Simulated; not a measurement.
Single-point calculation, with input and output: CH₆AlFSSi

System: CH₆AlFSSi.
Method: RKS B3LYP-D4/def2-TZVPP.

The geometry comes from this level: PBE0-D4/def2-TZVP. Figures and captions count atoms from 1; the log counts them from 0 in places.

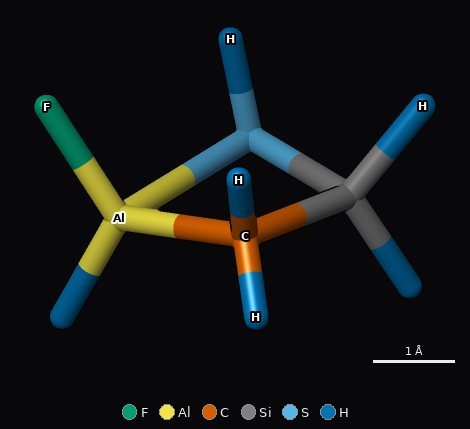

*The structure as given in the input (stick view, seen at a tilt). Sticks mark near contacts.*

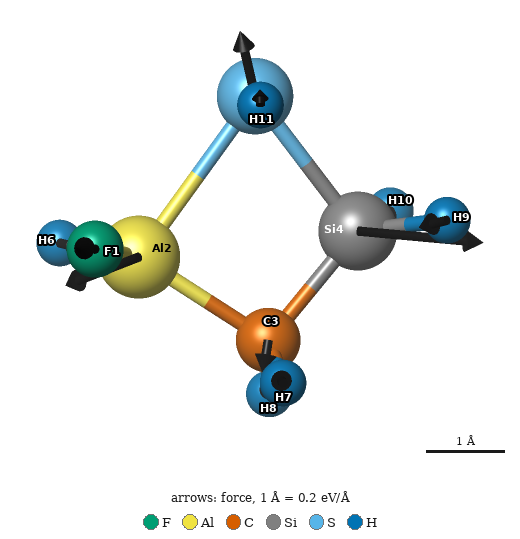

*Forces on the atoms as black arrows (ball-and-stick view, seen at a tilt; atoms are numbered from 1 in the order of the input).*

The largest act on Si4 (0.34 eV/Å); Al2 (0.28 eV/Å); S5 (0.19 eV/Å); F1 (0.12 eV/Å), among others. The geometry is not a stationary point of this energy.

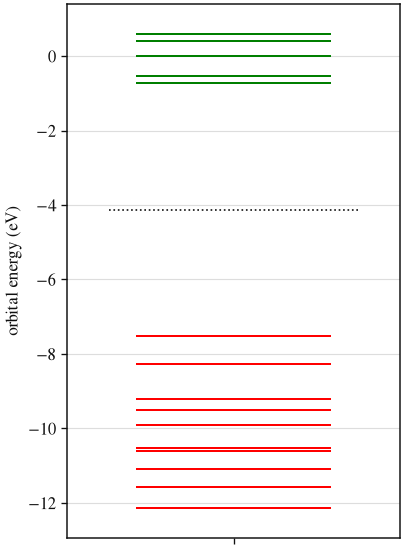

*Orbital energies near the frontier; the dotted line parts filled from empty levels, and levels within 0.02 eV of each other stand side by side.*

Highest filled −7.53 eV, lowest empty −0.73 eV, 6.80 eV apart.

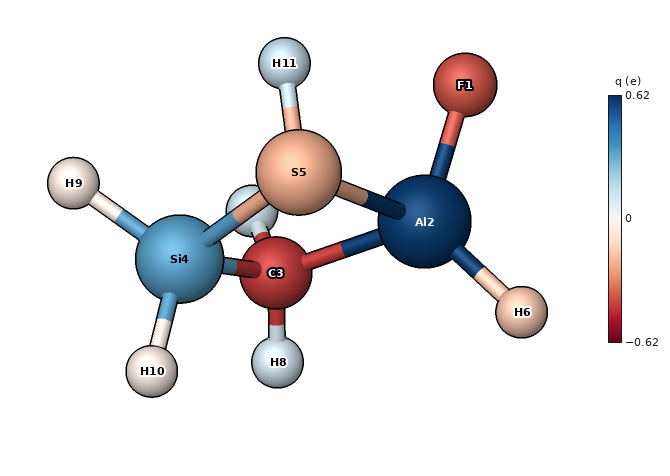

*Mulliken charges, as the colour of each atom (ball-and-stick view, seen at an oblique angle; atoms are numbered from 1 in the order of the input).*

By element: F −0.39, Al +0.59, C −0.43, Si +0.34, S −0.22 and H −0.16 to +0.14 e.

The input and output of the run follow.

### Input file
```yaml
crystal:
  periodic: [false, false, false]
  atoms:
    - {symbol: F, position_ang: [-1.768704, 0.587893, 1.847801]}
    - {symbol: Al, position_ang: [-0.645045, -0.508740, 1.288546]}
    - {symbol: C, position_ang: [1.010068, 0.338761, 0.573090]}
    - {symbol: Si, position_ang: [0.640207, 0.099339, -1.206969]}
    - {symbol: S, position_ang: [-1.451699, -0.654077, -1.136975]}
    - {symbol: H, position_ang: [-0.657872, -1.981140, 1.863197]}
    - {symbol: H, position_ang: [1.037500, 1.396305, 0.848698]}
    - {symbol: H, position_ang: [1.941762, -0.140385, 0.879666]}
    - {symbol: H, position_ang: [0.618401, 1.278031, -2.108405]}
    - {symbol: H, position_ang: [1.347423, -1.034673, -1.849595]}
    - {symbol: H, position_ang: [-2.006941, 0.561784, -0.978456]}
basis:
  gaussian: {orbitals: def2-TZVPP}
hamiltonian: {xc: {name: B3LYP}, dispersion: d4}
output: {forces: true, orbitals: {seedname: orbitals}}
```

Run as:
```bash
dft run in.yaml --threads 4 --pin off --events-out ev --progress --plain --max-ram 10444MiB
```

### The program's output
```
Functional definition: B3LYP
  name "B3LYP"
  cite "Stephens, Devlin, Chabalowski & Frisch, J. Phys. Chem. 98, 11623 (1994) doi:10.1021/j100096a001"
  cite "Becke, Phys. Rev. A 38, 3098 (1988) doi:10.1103/PhysRevA.38.3098"
  cite "Lee, Yang & Parr, Phys. Rev. B 37, 785 (1988) doi:10.1103/PhysRevB.37.785"
  cite "Vosko, Wilk & Nusair, Can. J. Phys. 58, 1200 (1980) doi:10.1139/p80-159"
  parameter a0 = 0.2
  parameter ax = 0.72
  parameter ac = 0.81
  exchange = (1 - a0 - ax)*slater_x + ax*b88_x + a0*exact_x
  correlation = (1 - ac)*vwn_rpa_c + ac*lyp_c
1570 factors; their error is unknown
mean field evaluation 1: about -29159.3500 eV, gradient 7.1e1 eV
mean field evaluation 2: about -29145.2421 eV, gradient 1.0e2 eV
mean field evaluation 4: about -29169.2903 eV, gradient 7.1e0 eV
mean field evaluation 8: about -29169.4139 eV, gradient 2.6e-1 eV
mean field evaluation 16: about -29169.4140 eV, gradient 2.0e-5 eV
mean field -29169.41398337 eV, -1071.9561921499 hartree, gradient 2.0e-5 eV, S^2 0.000000; 0 other end points of the search recorded, 0 dependent functions left out
the calculation of the forces begins
reference -29169.41428016 eV, -1071.9562030566 hartree; 32, 32 occupied and 240, 240 virtual orbitals, 1570 factors
Total energy: -29169.90988560 eV, -1071.9744162207 hartree
Atom 0 at    -1.768704     0.587893     1.847801 Å, force    -0.080176     0.076246     0.046768 eV/Å
Atom 1 at    -0.645045    -0.508740     1.288546 Å, force     0.060971    -0.211269     0.173510 eV/Å
Atom 2 at     1.010068     0.338761     0.573090 Å, force     0.052188     0.032936     0.063397 eV/Å
Atom 3 at     0.640207     0.099339    -1.206969 Å, force     0.219213     0.055724    -0.250709 eV/Å
Atom 4 at    -1.451699    -0.654077    -1.136975 Å, force    -0.180611    -0.005183    -0.060426 eV/Å
Atom 5 at    -0.657872    -1.981140     1.863197 Å, force     0.002525     0.104662    -0.035621 eV/Å
Atom 6 at     1.037500     1.396305     0.848698 Å, force     0.019934    -0.069191    -0.008154 eV/Å
Atom 7 at     1.941762    -0.140385     0.879666 Å, force    -0.049192     0.048150    -0.009592 eV/Å
Atom 8 at     0.618401     1.278031    -2.108405 Å, force     0.013362    -0.079609     0.062614 eV/Å
Atom 9 at     1.347423    -1.034673    -1.849595 Å, force    -0.038728     0.080272     0.043775 eV/Å
Atom 10 at    -2.006941     0.561784    -0.978456 Å, force    -0.019485    -0.032737    -0.025562 eV/Å
Dipole moment:     0.354694     0.125532    -0.499038 e Å
```

### Results in brief

```json
{"quantity": "outcome", "value": "converged"}
{"quantity": "total energy", "value": "−29169.9099 eV"}
{"quantity": "mean-field energy", "value": "−29169.4143 eV"}
{"quantity": "dispersion energy", "value": "−0.4956 eV"}
{"quantity": "SCF solution under orbital rotations", "value": "stable"}
{"quantity": "HOMO", "value": "−7.53 eV"}
{"quantity": "LUMO", "value": "−0.73 eV"}
{"quantity": "largest force (length of the vector)", "value": "0.338 eV/Å"}
{"quantity": "dipole moment", "value": "3.00 D"}
{"quantity": "hardware", "value": "4 threads of Intel Xeon, 15 GiB of memory available, shared host"}
{"quantity": "wall time", "value": "4.7 s (CPU time 17 s)"}
{"quantity": "peak memory", "value": "0.93 GiB"}
```
